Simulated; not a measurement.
Single-point calculation of SiC12

SiC12 (slab, 13 atoms in the cell), computed with DFT, PBE, plane waves, PAW, PAW set soft_1, no spin polarisation.

The structure derives from a Materials Project entry. Figures and captions count atoms from 1; the log counts them from 0 in places.

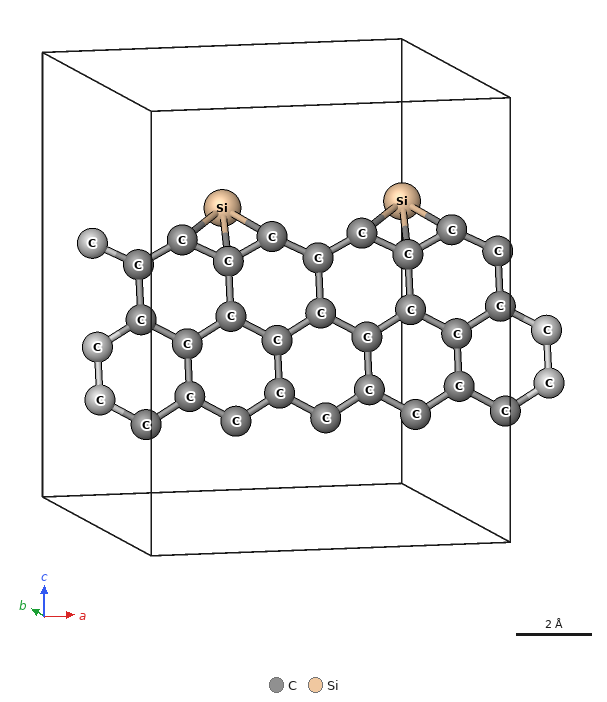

The input geometry (ball-and-stick view of the 2 × 1 repeat of the cell, with the vacuum cut short, seen slightly off an axis; neighbours outside the cell are drawn fainter).

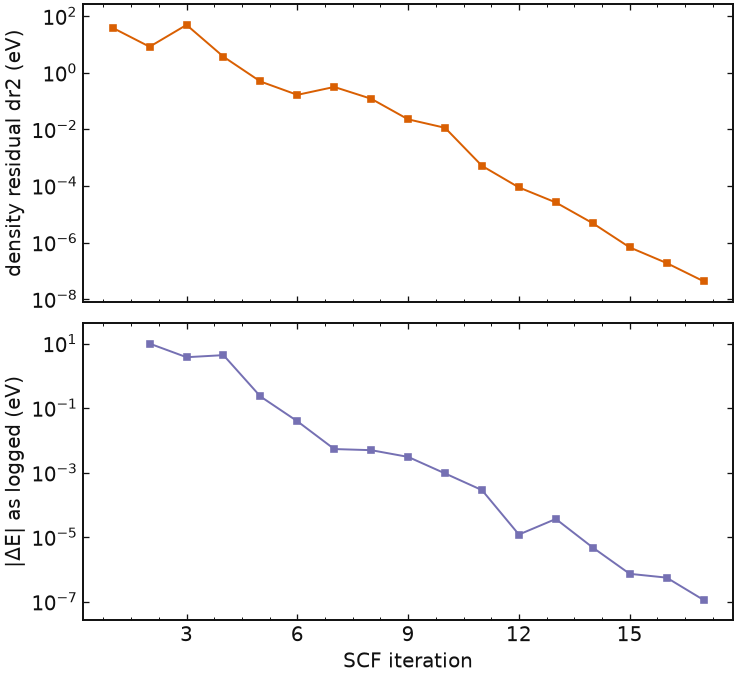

Convergence of the self-consistent field: density residual dr2 and size of the energy change against the SCF iteration. The residual comes down, with one marked jump up, by a factor of about 6, at step 3.

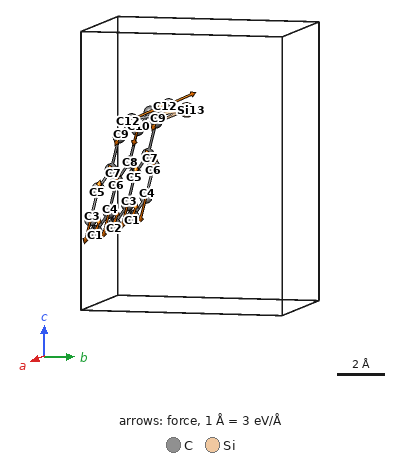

Forces on the atoms as orange arrows (ball-and-stick view of the cell of the calculation, with the vacuum cut short, seen slightly off an axis; neighbours outside the cell are drawn fainter; atoms are numbered from 1 in the order of the input); the smallest are left out. The largest act on C12 (4.08 eV/Å); Si13 (4.01 eV/Å); C4 (3.61 eV/Å); C3 (3.41 eV/Å), among others. The geometry is not a stationary point of this energy.

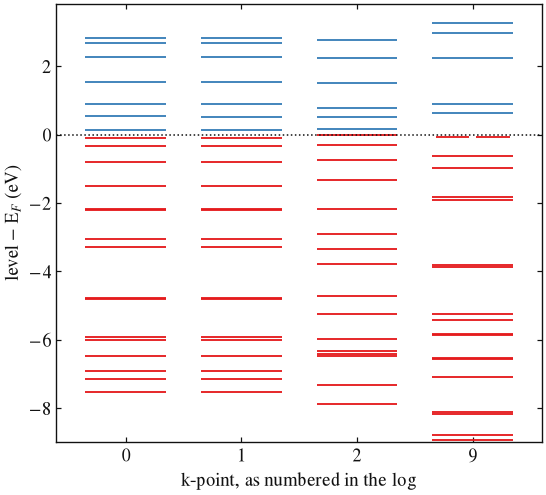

Kohn–Sham levels near the Fermi level (dotted) at the few k-points that the log prints; levels within 0.02 eV of each other stand side by side. The system is metallic on the full mesh.

These pictures come from the run below.

Input
```yaml
crystal:
  lattice:
    - [4.9326910638, 0.0, 0.0]
    - [-1.2331727659, 8.7858796652, 0.0]
    - [0.0, 0.0, 20.2907138818]
  atoms:
    - { symbol: C, position: [0.0197005045, 0.0788020181, 0.197134513] }
    - { symbol: C, position: [0.5197005045, 0.0788020181, 0.197134513] }
    - { symbol: C, position: [0.2746256306, 0.0985025226, 0.2311704222] }
    - { symbol: C, position: [0.7746256306, 0.0985025226, 0.2311704222] }
    - { symbol: C, position: [0.2844758829, 0.1379035317, 0.2992422405] }
    - { symbol: C, position: [0.7844758829, 0.1379035317, 0.2992422405] }
    - { symbol: C, position: [0.0392966979, 0.1571967124, 0.3324023561] }
    - { symbol: C, position: [0.5392966979, 0.1571967124, 0.3324023561] }
    - { symbol: C, position: [0.0496769462, 0.1987212371, 0.4035397332] }
    - { symbol: C, position: [0.5496769462, 0.1987212371, 0.4035397332] }
    - { symbol: C, position: [0.3040736101, 0.2163107364, 0.4332382751] }
    - { symbol: C, position: [0.8040736101, 0.2163107364, 0.4332382751] }
    - { symbol: Si, position: [0.6790736101, 0.4663107364, 0.4530625257] }
kpoints:
  mp_grid: { grid: [6, 3, 1] }
hamiltonian:
  xc: pbe
  pseudopotentials: { kind: paw, paw: { folder: soft_1 } }
scf:
  occupations: { method: gaussian, width: 0.1 }
  n_extra_bands: 8
output:
  forces: true
  eigenvalues: true
efield:
  axis: 3
  dipole_correction: true
  ramp_width: 0.04
```

Command:
```bash
dft run input.yaml --threads 4 --pin off --max-ram 12288MiB --backend cpu --events-out ev --progress --plain --runs-dir out
```

Log
```
scf.n_extra_bands = 8 over 26 filled bands (N_el = 52.0): the run solves 34 bands
Engine: dft, aarch64-unknown-linux-gnu
Pseudopotentials: kind: paw
Pseudopotential: C, paw, valence charge 4, recommended cutoff 420 eV (normal), [file]
Pseudopotential: Si, paw, valence charge 4, recommended cutoff 420 eV (normal), [file]
Functional definition: PBE
  parameter kappa = 0.804
  parameter beta = 0.06672455060314922
  exchange = pbe_x(kappa = kappa, mu = beta*pi^2/3)
  correlation = pbe_c(beta = beta)
Crystal: 13 atoms, lattice volume = 879.360 Å³
Basis set: ecut = 420 eV, 17169 PW (Γ), exchange–correlation on 72×120×288 points (8 copies of the dense FFT grid, shifted against one another)
Bands: 34, of which v1, the nominal top of the filled ones, is band 26 counted from 1 (25 counted from 0)
Symmetry: 1 space group operations
Space group: P1 (ITA 1), of the structure as read, at distance tolerance 9.6e-5 Å
k-points: 10 of 18 (time reversal used)
Non-local potential: C, projectors of the file, l = 0: 2, l = 1: 2, l = 2: 1
Non-local potential: Si, projectors of the file, l = 0: 2, l = 1: 2, l = 2: 1
PAW form: soft (Blöchl's): semilocal exchange-correlation on the pseudo side does not see the compensation charge
PAW one-centre angular grid: C, 110 points (default); XC on 64 Gauss nodes
PAW one-centre angular grid: Si, 110 points (default); XC on 64 Gauss nodes
Initial density: superposition of atomic densities (neutral atoms: chi_scale 0, normalization atom)
Initial wavefunctions: pseudopotential atomic-orbital guess
Functional: x = pbe(κ = 0.804, μ = 0.2195149727645171), c = pbe(β = 0.06672455060314922)
SCF iter   1: F=—  HF=-3643.675973 eV  |F-HF|=—  |Δ(HF+E_count)|=         —  Δρ=4.98e-2  dr2=3.85e1  ethr=3.10e-3  p=0.000 e·Å  D=1.74e-7 V/Å  ΔV_dip=-0.00 eV  dr2_dipole=3.40e0  V_vac-E_F(+/−)=8.38/8.38 eV  ⟨swp⟩=14.4  Hψ=2241  notcnv=0  defer=5
efield: sawtooth ramp at fractional position 0.8051 (placed from the atoms, in the widest stretch of the axis that holds none; the zero of the levels goes with the place), width 0.0400; the density the first Hamiltonian is built on has a dipole p = 0.000 e·Å; the dipole correction subtracts the counter field D = 1.74e-7 V/Å, which shifts the + side's vacuum level by -0.00 eV against the − side's; the planar-averaged density in the ramp window peaks in size at 2.3e-7 e/Å³
preconditioner: auto → LDOS  [insulator: Δε(μ)=0.156 eV  Ē_g=10.289 eV  σ=0.100 eV  W_gap=0.73  n_scr=76 (ndim 8)  ℏωp=8.4 eV  f_vac=0.723  D(μ)=4.53/eV (n_scr^D=16)  ε∞_Penn≈1.7  β→1.0]
SCF iter   2: F=—  HF=-3633.708272 eV  |F-HF|=—  |Δ(HF+E_count)|=    9.97e0  Δρ=2.20e-2  dr2=8.27e0  ethr=3.10e-3  p=0.400 e·Å  D=8.24e-2 V/Å  ΔV_dip=-1.67 eV  dr2_dipole=5.71e-1  V_vac-E_F(+/−)=4.65/6.32 eV  ⟨swp⟩=4.2  Hψ=1015  notcnv=0  defer=19
SCF iter   3: F=—  HF=-3637.492245 eV  |F-HF|=—  |Δ(HF+E_count)|=    3.78e0  Δρ=3.75e-2  dr2=4.89e1  ethr=3.10e-3  p=0.309 e·Å  D=6.36e-2 V/Å  ΔV_dip=-1.29 eV  dr2_dipole=2.23e0  V_vac-E_F(+/−)=4.97/6.27 eV  ⟨swp⟩=5.0  Hψ=901  notcnv=0  defer=21  recentre
SCF iter   4: F=—  HF=-3633.109109 eV  |F-HF|=—  |Δ(HF+E_count)|=    4.38e0  Δρ=1.10e-2  dr2=3.67e0  ethr=3.10e-3  p=0.365 e·Å  D=7.52e-2 V/Å  ΔV_dip=-1.53 eV  dr2_dipole=2.99e-1  V_vac-E_F(+/−)=4.94/6.47 eV  ⟨swp⟩=4.2  Hψ=809  notcnv=0  defer=19
SCF iter   5: F=—  HF=-3632.878841 eV  |F-HF|=—  |Δ(HF+E_count)|=   2.30e-1  Δρ=4.19e-3  dr2=4.90e-1  ethr=3.10e-3  p=0.336 e·Å  D=6.92e-2 V/Å  ΔV_dip=-1.40 eV  dr2_dipole=5.40e-2  V_vac-E_F(+/−)=4.91/6.32 eV  ⟨swp⟩=2.0  Hψ=468  notcnv=0  defer=19
SCF iter   6: F=—  HF=-3632.839660 eV  |F-HF|=—  |Δ(HF+E_count)|=   3.92e-2  Δρ=2.57e-3  dr2=1.65e-1  ethr=9.42e-4  p=0.348 e·Å  D=7.15e-2 V/Å  ΔV_dip=-1.45 eV  dr2_dipole=1.71e-2  V_vac-E_F(+/−)=4.74/6.19 eV  ⟨swp⟩=2.3  Hψ=371  notcnv=0  defer=19
SCF iter   7: F=—  HF=-3632.845052 eV  |F-HF|=—  |Δ(HF+E_count)|=   5.39e-3  Δρ=2.84e-3  dr2=3.14e-1  ethr=3.18e-4  p=0.342 e·Å  D=7.05e-2 V/Å  ΔV_dip=-1.43 eV  dr2_dipole=8.85e-2  V_vac-E_F(+/−)=4.65/6.08 eV  ⟨swp⟩=2.0  Hψ=332  notcnv=0  defer=19
SCF iter   8: F=—  HF=-3632.840072 eV  |F-HF|=—  |Δ(HF+E_count)|=   4.98e-3  Δρ=1.87e-3  dr2=1.20e-1  ethr=3.18e-4  p=0.328 e·Å  D=6.74e-2 V/Å  ΔV_dip=-1.37 eV  dr2_dipole=3.28e-2  V_vac-E_F(+/−)=4.69/6.06 eV  ⟨swp⟩=1.0  Hψ=359  notcnv=0  defer=19
SCF iter   9: F=—  HF=-3632.836992 eV  |F-HF|=—  |Δ(HF+E_count)|=   3.08e-3  Δρ=8.00e-4  dr2=2.25e-2  ethr=2.30e-4  p=0.316 e·Å  D=6.49e-2 V/Å  ΔV_dip=-1.32 eV  dr2_dipole=5.91e-3  V_vac-E_F(+/−)=4.71/6.02 eV  ⟨swp⟩=1.0  Hψ=352  notcnv=0  defer=19
SCF iter  10: F=—  HF=-3632.836044 eV  |F-HF|=—  |Δ(HF+E_count)|=   9.47e-4  Δρ=5.87e-4  dr2=1.13e-2  ethr=4.33e-5  p=0.306 e·Å  D=6.30e-2 V/Å  ΔV_dip=-1.28 eV  dr2_dipole=2.72e-3  V_vac-E_F(+/−)=4.73/6.01 eV  ⟨swp⟩=1.0  Hψ=351  notcnv=0  defer=19
SCF iter  11: F=—  HF=-3632.835756 eV  |F-HF|=—  |Δ(HF+E_count)|=   2.88e-4  Δρ=1.76e-4  dr2=5.11e-4  ethr=2.18e-5  p=0.300 e·Å  D=6.18e-2 V/Å  ΔV_dip=-1.25 eV  dr2_dipole=3.10e-5  V_vac-E_F(+/−)=4.73/5.99 eV  ⟨swp⟩=1.0  Hψ=321  notcnv=0  defer=19
SCF iter  12: F=—  HF=-3632.835768 eV  |F-HF|=—  |Δ(HF+E_count)|=   1.21e-5  Δρ=8.31e-5  dr2=8.83e-5  ethr=9.83e-7  p=0.300 e·Å  D=6.18e-2 V/Å  ΔV_dip=-1.25 eV  dr2_dipole=1.35e-7  V_vac-E_F(+/−)=4.73/5.99 eV  ⟨swp⟩=2.5  Hψ=467  notcnv=0  defer=19
SCF iter  13: F=—  HF=-3632.835805 eV  |F-HF|=—  |Δ(HF+E_count)|=   3.68e-5  Δρ=4.02e-5  dr2=2.60e-5  ethr=1.70e-7  p=0.301 e·Å  D=6.19e-2 V/Å  ΔV_dip=-1.26 eV  dr2_dipole=1.27e-6  V_vac-E_F(+/−)=4.73/5.99 eV  ⟨swp⟩=2.6  Hψ=520  notcnv=0  defer=19
SCF iter  14: F=—  HF=-3632.835810 eV  |F-HF|=—  |Δ(HF+E_count)|=   4.79e-6  Δρ=1.80e-5  dr2=4.80e-6  ethr=5.01e-8  p=0.302 e·Å  D=6.21e-2 V/Å  ΔV_dip=-1.26 eV  dr2_dipole=3.76e-8  V_vac-E_F(+/−)=4.73/5.99 eV  ⟨swp⟩=1.0  Hψ=321  notcnv=0  defer=19
SCF iter  15: F=—  HF=-3632.835811 eV  |F-HF|=—  |Δ(HF+E_count)|=   7.34e-7  Δρ=6.59e-6  dr2=6.73e-7  ethr=9.24e-9  p=0.302 e·Å  D=6.21e-2 V/Å  ΔV_dip=-1.26 eV  dr2_dipole=5.93e-8  V_vac-E_F(+/−)=4.73/5.99 eV  ⟨swp⟩=2.4  Hψ=480  notcnv=0  defer=19
SCF iter  16: F=—  HF=-3632.835811 eV  |F-HF|=—  |Δ(HF+E_count)|=   5.60e-7  Δρ=3.27e-6  dr2=1.88e-7  ethr=1.29e-9  p=0.302 e·Å  D=6.21e-2 V/Å  ΔV_dip=-1.26 eV  dr2_dipole=1.83e-8  V_vac-E_F(+/−)=4.73/5.99 eV  ⟨swp⟩=2.5  Hψ=557  notcnv=0  defer=19
SCF iter  17: F=-3632.835811 eV  HF=-3632.835811 eV  |F-HF|=5.98e-8  |Δ(HF+E_count)|=   1.14e-7  Δρ=1.71e-6  dr2=4.28e-8  ethr=1.92e-10  p=0.302 e·Å  D=6.21e-2 V/Å  ΔV_dip=-1.26 eV  dr2_dipole=1.05e-9  V_vac-E_F(+/−)=4.73/5.99 eV  ⟨swp⟩=19.4  Hψ=2045  notcnv=0
SCF 1 converged in 17 iterations: F = -3632.835811 eV  dr2 = 4.28e-8
  greatest PAW one-centre occupation: 0.750 electrons in one spin orbital (limit 2), on the Si atom at site 12 (counted from 0), in its partial waves of l = 0
SCF converged after 17 iterations
Free energy (F): -3632.835811 eV
Harris-Foulkes:  -3632.835811 eV  (|F-HF|=5.98e-8)
Internal energy: -3632.785113 eV  (E = F + TS)
E sigma→0 (E₀):  -3632.810462 eV
Entropy (-TS):   -0.050698 eV (-3.900 meV/atom)
Fermi energy:    -3.519665 eV
Dipole field:    D = 0.062148 V/Å  (p = 0.302018 e·Å, saw-weighted, corrected)
Work function:   Φ+ = 4.7317 eV   Φ− = 5.9928 eV
Levels:          The Fermi level and band energies are counted from a zero that moves with the ramp; work functions are not
--- Per-component energies (eV) ---
  E_band       = -587.562494
  E_kinetic    = 1072.947345
  E_local      = -14863.410678  (includes V_loc(G=0)·N_el)
  E_nonlocal   = 308.202567
  E_hartree    = 6856.074818
  E_xc         = -608.210198
  E_vxc        = -725.420648  (∫ρ·V_xc dr)
  E_paw        = -1709.306625  (= ΣΔE_a)
  E_vpaw       = -91.950432  (= ΣTr[D̂ρ^β])
  E_aug_tail   = 0.000240  (compensation charges beyond the density's cutoff)
  E_efield     = 0.009385  (sawtooth field / dipole correction)
  E_vefield    = -0.083307  (∫n·V_field dr)
  E_ewald      = 5310.908032
  E_smearing   = -0.050698  (= −TS)
  E_closure    = -0.000000  (closes the sum)
  Σ components = -3632.835811   (vs F -3632.835811, Δ=0.00e0)
--- Forces (eV/Å), atoms counted from 1 ---
  atom   1  C      0.03765437     0.58358663     1.95397175
  atom   2  C     -0.03654010     0.47886050     1.98956643
  atom   3  C      0.01087749    -0.88503689    -3.29210732
  atom   4  C     -0.00975845    -0.90324424    -3.49975399
  atom   5  C      0.11039419     0.33172839     1.21879386
  atom   6  C     -0.10852322     0.34767782     1.36106764
  atom   7  C      0.11556860    -0.33569813     0.70924392
  atom   8  C     -0.11642030    -0.16955451     0.16391177
  atom   9  C      0.40511896    -0.48369470    -1.21710048
  atom  10  C     -0.47636575    -0.80031451    -2.34589282
  atom  11  C      0.56195432     2.18720042     1.23635210
  atom  12  C     -0.47040804     3.65908231     1.73417413
  atom  13  Si    -0.02354996    -4.01069718    -0.01227242
  max |Σ_I F_I| component: 1.04e-4 eV/Å
--- Band table (eV; the first three rows and the last of 10) ---
  k-point 0: bands = ["-22.2023", "-20.5737", "-18.2436", "-18.0516", "-17.9714", "-16.3738", "-16.2247", "-14.4450", "-14.3649", "-13.8321", "-11.0549", "-10.6686", "-10.4417", "-10.0076", "-9.5147", "-9.4490", "-8.3326", "-8.3003", "-6.8101", "-6.5782", "-5.7248", "-5.6944", "-5.0198", "-4.3190", "-3.8537", "-3.6209", "-3.3902", "-2.9899", "-2.6167", "-1.9870", "-1.2428", "-0.8425", "-0.6985", "0.4257"]
  k-point 1: bands = ["-22.2023", "-20.5737", "-18.2436", "-18.0515", "-17.9714", "-16.3738", "-16.2247", "-14.4450", "-14.3649", "-13.8321", "-11.0565", "-10.6686", "-10.4422", "-10.0061", "-9.5142", "-9.4489", "-8.3293", "-8.3003", "-6.8102", "-6.5781", "-5.7253", "-5.6943", "-5.0204", "-4.3213", "-3.8537", "-3.6209", "-3.3907", "-2.9993", "-2.6159", "-1.9815", "-1.2477", "-0.8569", "-0.7003", "0.3529"]
  k-point 2: bands = ["-22.0810", "-20.4574", "-19.2305", "-18.1283", "-17.7629", "-16.3284", "-15.5470", "-14.9474", "-13.7599", "-13.0771", "-11.3891", "-10.8532", "-9.9932", "-9.9508", "-9.8641", "-9.4912", "-8.7753", "-8.2313", "-7.2992", "-6.8567", "-6.4341", "-5.7002", "-4.8637", "-4.2624", "-3.8243", "-3.5191", "-3.3649", "-2.9933", "-2.7417", "-2.0078", "-1.2829", "-0.7450", "0.4079", "0.5640"]
  k-point 9: bands = ["-21.1457", "-21.0874", "-19.6003", "-19.4437", "-17.3054", "-17.1958", "-13.5939", "-13.5381", "-12.4575", "-12.2989", "-11.7029", "-11.6420", "-10.5997", "-10.0822", "-10.0448", "-9.3759", "-9.3455", "-8.9385", "-8.7732", "-7.3799", "-7.3378", "-5.4268", "-5.3382", "-4.4857", "-4.1593", "-3.5942", "-3.5898", "-2.8876", "-2.6176", "-1.2932", "-0.5545", "-0.2481", "1.6284", "1.8392"]
```

Summary

```json
{"quantity": "outcome", "value": "converged"}
{"quantity": "electrons treated", "value": "52"}
{"quantity": "free energy", "value": "−3632.8358 eV"}
{"quantity": "Fermi energy", "value": "−3.520 eV"}
{"quantity": "gap on the k-point mesh", "value": "none (metallic)"}
{"quantity": "largest force (length of the vector)", "value": "4.076 eV/Å"}
{"quantity": "hardware", "value": "4 threads of Arm Neoverse V1, 24 GiB of memory available, shared host"}
{"quantity": "wall time", "value": "12 s (CPU time 45 s)"}
{"quantity": "peak memory", "value": "1.1 GiB"}
```

Settings chosen away from the usual ones: scf.n_extra_bands set to 8; basis.ecutwfc removed.
